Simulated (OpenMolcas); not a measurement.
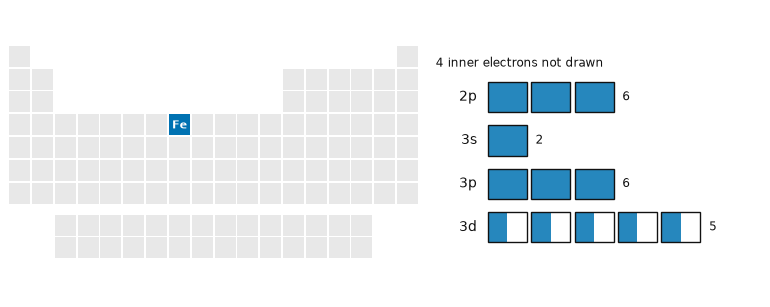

*Left, the place of iron in the periodic table; right, the outer shells of the leading configuration of the lowest level: a box for each of the 2l + 1 orbitals, shaded by the share of the shell that is filled, with the electron count at the right.*

# Multiconfigurational calculation: Fe³⁺ (part 1 of 2)

System: Fe³⁺, among 6 point charges of −1.6 e at 2 Å, octahedron (Oh), whose field is part of the energies.
Method: state-averaged CASSCF, active space 5 electrons in the shell 3d, basis ANO-RCC-VDZP, DKH2 scalar Hamiltonian, spin-orbit coupling by RASSI with atomic mean-field integrals (OpenMolcas).

**Input file**
```
&GATEWAY
Coord
1

Fe 0.0 0.0 0.0
Basis=ANO-RCC-VDZP
Group=XYZ
NoMove
AngMom=0.0 0.0 0.0
AMFI
XField
3 Angstrom 0
2.000000 0.000000 0.000000 -1.600000
0.000000 2.000000 0.000000 -1.600000
0.000000 0.000000 2.000000 -1.600000
&SEWARD
&RASSCF
FileOrb=start.orb
Symmetry=1
Spin=6
nActEl=5 0 0
Inactive=3 6
Ras2=5 0
CIRoot=1 1 1
SDav=1
CIMx=300
Iter=120 100
PrWF=0.3
OrbListing=Nothing
MaxOrb=0
>>> COPY $Project.JobIph JOB001
&RASSCF
FileOrb=start.orb
Symmetry=1
Spin=4
nActEl=5 0 0
Inactive=3 6
Ras2=5 0
CIRoot=24 24 1
SDav=24
CIMx=300
Iter=120 100
PrWF=0.3
OrbListing=Nothing
MaxOrb=0
>>> COPY $Project.JobIph JOB002
&RASSCF
FileOrb=start.orb
Symmetry=1
Spin=2
nActEl=5 0 0
Inactive=3 6
Ras2=5 0
CIRoot=75 75 1
SDav=75
CIMx=300
Iter=120 100
PrWF=0.3
OrbListing=Nothing
MaxOrb=0
>>> COPY $Project.JobIph JOB003
&RASSI
NrOfJobIphs=3 1 24 75
1
1 2 3 4 5 6 7 8 9 10 11 12 13 14 15 16 17 18 19 20 21 22 23 24
1 2 3 4 5 6 7 8 9 10 11 12 13 14 15 16 17 18 19 20 21 22 23 24 25 26 27
28 29 30 31 32 33 34 35 36 37 38 39 40 41 42 43 44 45 46 47 48 49 50 51
52 53 54 55 56 57 58 59 60 61 62 63 64 65 66 67 68 69 70 71 72 73 74 75
IphNames
JOB001
JOB002
JOB003
EJob
SpinOrbit
DIPRint=1.0
SOCoupling=1000.0
Subsets=2
Property=9
'ANGMOM' 1 'ANGMOM' 2 'ANGMOM' 3 'MLTPL  1' 1 'MLTPL  1' 2 'MLTPL  1' 3
'AMFI' 1 'AMFI' 2 'AMFI' 3
SOProperty=3
'ANGMOM' 1 'ANGMOM' 2 'ANGMOM' 3
```

The file start.orb holds starting orbitals from an earlier step. A driver script formed the levels outside the program, from RASSI's spin-orbit matrix and the active-space energies, averaged over the components of each term or state.

Run as:
```bash
OMP_NUM_THREADS=1 MOLCAS_MEM=1689 MOLCAS_PROJECT=a pymolcas a.inp > a.log  # once for each step of the input, in one work folder
```

**Log (extracts)**
```
--- SEWARD ---
Basis set label: FE.ANO-RCC...5S4P2D1F.

      Electronic valence basis set:
      ------------------
      Associated Effective Charge  26.000000 au
      Associated Actual Charge     26.000000 au
      Nuclear Model: Point charge

      Shell  nPrim  nBasis  Cartesian Spherical Contaminant
         s      21       5        X
         p      15       4        X
         d      10       2                 X
         f       6       1                 X
                  Relativistic Douglas-Kroll-Hess integrals:
                    - DKH order of Hamiltonian: 2
                    - DKH order of Properties : 0
                  Atomic mean-field integrals
--- RASSCF ---
Wave function specifications:
      -----------------------------

      Number of closed shell electrons          18
      Number of electrons in active shells       5
      Max number of holes in RAS1 space          0
      Max nr of electrons in RAS3 space          0
      Number of inactive orbitals                9
      Number of active orbitals                  5
      Number of secondary orbitals              20
      Spin quantum number                      2.5
      State symmetry                             1
Orbital specifications:
      -----------------------

      Symmetry species                           1   2
                                                ag  au
      Frozen orbitals                            0   0
      Inactive orbitals                          3   6
      Active orbitals                            5   0
      RAS1 orbitals                              0   0
      RAS2 orbitals                              5   0
      RAS3 orbitals                              0   0
      Secondary orbitals                         7  13
      Deleted orbitals                           0   0
      Number of basis functions                 15  19
      Number of CSFs                             1
      Number of root(s) required                 1
      Iter CI   SX   CI       RASSCF       Energy    max ROT     max BLB   max BLB  Level Ln srch  Step   QN
          iter iter root      energy       change     param      element    value   shift minimum  type update
 Nr of preliminary CI iterations:   1
      Total energies have been shifted. Add                -1000.00 au
        1   1    6    1  -276.81742718    0.00E+00  -1.91E-01*   4  10 2 -3.81E-01*  0.00   0.00    SX    NO
        2   1    5    1  -277.06216160   -2.45E-01* -5.68E-02    6  12 2  2.81E-01*  0.35   0.00    SX    NO
        3   1    5    1  -277.09406508   -3.19E-02*  2.83E-02    6  12 2 -7.50E-02*  0.19   0.00    SX    NO
        4   1    5    1  -277.09823460   -4.17E-03* -1.31E-02    6  12 2  4.32E-02*  0.26   0.00    SX    NO
        5   1    5    1  -277.09927034   -1.04E-03*  4.16E-03    6  12 2 -1.92E-02*  0.22   0.68    QN   YES
        6   1    4    1  -277.09955231   -2.82E-04* -5.76E-05    3  12 2  1.50E-04*  0.23   1.01    QN   YES
        7   1    3    1  -277.09955234   -3.02E-08*  5.23E-06    6   9 2 -1.50E-05   0.23   1.05    QN   YES
        8   1    2    1  -277.09955234   -3.02E-10   3.94E-07    6  12 2  3.13E-06   0.23   1.13    QN   YES
      Convergence after  8 iterations
        9   1    2    1  -277.09955234   -5.23E-12   3.94E-07    5  11 2  1.02E-07   0.23   1.13    QN   YES
      Natural orbitals and occupation numbers for root  1
      sym 1:   1.000000   1.000000   1.000000   1.000000   1.000000
::    RASSCF root number  1 Total energy:  -1277.09955234
--- RASSCF ---
Wave function specifications:
      -----------------------------

      Number of closed shell electrons          18
      Number of electrons in active shells       5
      Max number of holes in RAS1 space          0
      Max nr of electrons in RAS3 space          0
      Number of inactive orbitals                9
      Number of active orbitals                  5
      Number of secondary orbitals              20
      Spin quantum number                      1.5
      State symmetry                             1
Orbital specifications:
      -----------------------

      Symmetry species                           1   2
                                                ag  au
      Frozen orbitals                            0   0
      Inactive orbitals                          3   6
      Active orbitals                            5   0
      RAS1 orbitals                              0   0
      RAS2 orbitals                              5   0
      RAS3 orbitals                              0   0
      Secondary orbitals                         7  13
      Deleted orbitals                           0   0
      Number of basis functions                 15  19
      Number of CSFs                            24
      Number of root(s) required                24
      Iter CI   SX   CI       RASSCF       Energy    max ROT     max BLB   max BLB  Level Ln srch  Step   QN
          iter iter root      energy       change     param      element    value   shift minimum  type update
 Nr of preliminary CI iterations:   1
      Total energies have been shifted. Add                -1000.00 au
        1   1    3    0  -276.88270937    0.00E+00  -1.56E-02    8  15 1 -2.37E-02*  0.23   0.00    SX    NO
        2   1    5    0  -276.88402042   -1.31E-03* -4.09E-03    6  10 2 -2.18E-02*  0.20   0.00    SX    NO
        3   1    4    0  -276.88418627   -1.66E-04*  2.72E-03    6  10 2  6.60E-03*  0.21   0.00    SX    NO
        4   1    4    0  -276.88422184   -3.56E-05*  1.19E-03    6  10 2 -4.02E-03*  0.21   0.00    SX    NO
        5   1    4    0  -276.88423015   -8.30E-06*  4.13E-04    6  10 2  1.83E-03*  0.21   0.67    QN   YES
        6   1    3    0  -276.88423280   -2.66E-06* -5.40E-06    6  10 2 -1.40E-05   0.21   1.00    QN   YES
        7   1    3    0  -276.88423280   -3.77E-10   1.02E-06    6  10 2 -3.86E-06   0.21   1.22    QN   YES
      Convergence after  7 iterations
        8   1    3    0  -276.88423280   -1.41E-11   1.02E-06    6   7 2  3.27E-08   0.21   1.22    QN   YES
      Natural orbitals and occupation numbers for root  1
      sym 1:   1.149270   1.018341   0.507280   1.475392   0.849717
      Natural orbitals and occupation numbers for root  2
      sym 1:   0.844041   1.155988   0.512897   1.470385   1.016689
      Natural orbitals and occupation numbers for root  3
      sym 1:   1.617170   1.007128   0.984625   1.008908   0.382169
::    RASSCF root number  1 Total energy:  -1276.93378381
::    RASSCF root number  2 Total energy:  -1276.93378381
::    RASSCF root number  3 Total energy:  -1276.93378381
::    RASSCF root number  4 Total energy:  -1276.93054020
::    RASSCF root number  5 Total energy:  -1276.93054020
::    RASSCF root number  6 Total energy:  -1276.93054020
::    RASSCF root number  7 Total energy:  -1276.92952424
::    RASSCF root number  8 Total energy:  -1276.92952424
::    RASSCF root number  9 Total energy:  -1276.92910974
::    RASSCF root number 10 Total energy:  -1276.89902485
::    RASSCF root number 11 Total energy:  -1276.89902485
::    RASSCF root number 12 Total energy:  -1276.89902485
::    RASSCF root number 13 Total energy:  -1276.88989201
::    RASSCF root number 14 Total energy:  -1276.88989201
::    RASSCF root number 15 Total energy:  -1276.88989201
::    RASSCF root number 16 Total energy:  -1276.88768683
::    RASSCF root number 17 Total energy:  -1276.88768683
::    RASSCF root number 18 Total energy:  -1276.81632770
::    RASSCF root number 19 Total energy:  -1276.81632770
::    RASSCF root number 20 Total energy:  -1276.81632770
::    RASSCF root number 21 Total energy:  -1276.81253362
::    RASSCF root number 22 Total energy:  -1276.81253362
::    RASSCF root number 23 Total energy:  -1276.81253362
::    RASSCF root number 24 Total energy:  -1276.81174882
--- RASSCF ---
Wave function specifications:
      -----------------------------

      Number of closed shell electrons          18
      Number of electrons in active shells       5
      Max number of holes in RAS1 space          0
      Max nr of electrons in RAS3 space          0
      Number of inactive orbitals                9
      Number of active orbitals                  5
      Number of secondary orbitals              20
      Spin quantum number                      0.5
      State symmetry                             1
Orbital specifications:
      -----------------------

      Symmetry species                           1   2
                                                ag  au
      Frozen orbitals                            0   0
      Inactive orbitals                          3   6
      Active orbitals                            5   0
      RAS1 orbitals                              0   0
      RAS2 orbitals                              5   0
      RAS3 orbitals                              0   0
      Secondary orbitals                         7  13
      Deleted orbitals                           0   0
      Number of basis functions                 15  19
      Number of CSFs                            75
      Number of root(s) required                75
      Iter CI   SX   CI       RASSCF       Energy    max ROT     max BLB   max BLB  Level Ln srch  Step   QN
          iter iter root      energy       change     param      element    value   shift minimum  type update
 Nr of preliminary CI iterations:   1
      Total energies have been shifted. Add                -1000.00 au
        1   1    3    0  -276.75595928    0.00E+00  -9.42E-03    7  14 1 -1.42E-02*  0.21   0.00    SX    NO
        2   1    5    0  -276.75643077   -4.71E-04* -2.66E-03    6  10 2 -1.34E-02*  0.19   0.00    SX    NO
        3   1    4    0  -276.75649428   -6.35E-05* -1.75E-03    6  10 2  4.31E-03*  0.20   0.00    SX    NO
        4   1    4    0  -276.75650870   -1.44E-05*  8.03E-04    6  10 2 -2.63E-03*  0.19   0.00    SX    NO
        5   1    4    0  -276.75651227   -3.57E-06* -2.80E-04    6  10 2  1.24E-03*  0.20   0.66    QN   YES
        6   1    3    0  -276.75651350   -1.22E-06*  2.80E-06    6  10 2 -8.64E-06   0.20   1.00    QN   YES
        7   1    2    0  -276.75651350   -1.20E-10  -5.22E-07    6  10 2 -2.18E-06   0.20   1.21    QN   YES
      Convergence after  7 iterations
        8   1    2    0  -276.75651350   -3.64E-12  -5.22E-07    6  10 2  3.97E-08   0.20   1.21    QN   YES
      Natural orbitals and occupation numbers for root  1
      sym 1:   1.393458   0.523349   0.615532   1.072795   1.394865
      Natural orbitals and occupation numbers for root  2
      sym 1:   1.393739   0.523409   0.615284   1.395128   1.072440
      Natural orbitals and occupation numbers for root  3
      sym 1:   1.392060   0.617359   0.522910   1.075403   1.392269
::    RASSCF root number  1 Total energy:  -1276.86255553
::    RASSCF root number  2 Total energy:  -1276.86255553
::    RASSCF root number  3 Total energy:  -1276.86255553
::    RASSCF root number  4 Total energy:  -1276.86099626
::    RASSCF root number  5 Total energy:  -1276.85982073
::    RASSCF root number  6 Total energy:  -1276.85982073
::    RASSCF root number  7 Total energy:  -1276.85982073
::    RASSCF root number  8 Total energy:  -1276.85950337
::    RASSCF root number  9 Total energy:  -1276.85950337
::    RASSCF root number 10 Total energy:  -1276.85950337
::    RASSCF root number 11 Total energy:  -1276.85872284
::    RASSCF root number 12 Total energy:  -1276.85872284
::    RASSCF root number 13 Total energy:  -1276.85711909
::    RASSCF root number 14 Total energy:  -1276.83379872
::    RASSCF root number 15 Total energy:  -1276.83379872
::    RASSCF root number 16 Total energy:  -1276.83379872
::    RASSCF root number 17 Total energy:  -1276.82775819
::    RASSCF root number 18 Total energy:  -1276.82775819
::    RASSCF root number 19 Total energy:  -1276.82051091
::    RASSCF root number 20 Total energy:  -1276.82051091
::    RASSCF root number 21 Total energy:  -1276.82051091
::    RASSCF root number 22 Total energy:  -1276.81788845
::    RASSCF root number 23 Total energy:  -1276.81495569
::    RASSCF root number 24 Total energy:  -1276.81495569
::    RASSCF root number 25 Total energy:  -1276.81495569
::    RASSCF root number 26 Total energy:  -1276.80412311
::    RASSCF root number 27 Total energy:  -1276.80412311
::    RASSCF root number 28 Total energy:  -1276.80412311
::    RASSCF root number 29 Total energy:  -1276.80226969
::    RASSCF root number 30 Total energy:  -1276.80226969
```

(Continued in part 2.) Outcome of the run: converged.

Timing: the OpenMolcas run behind this took 26 s of wall time on one thread (processor not recorded).
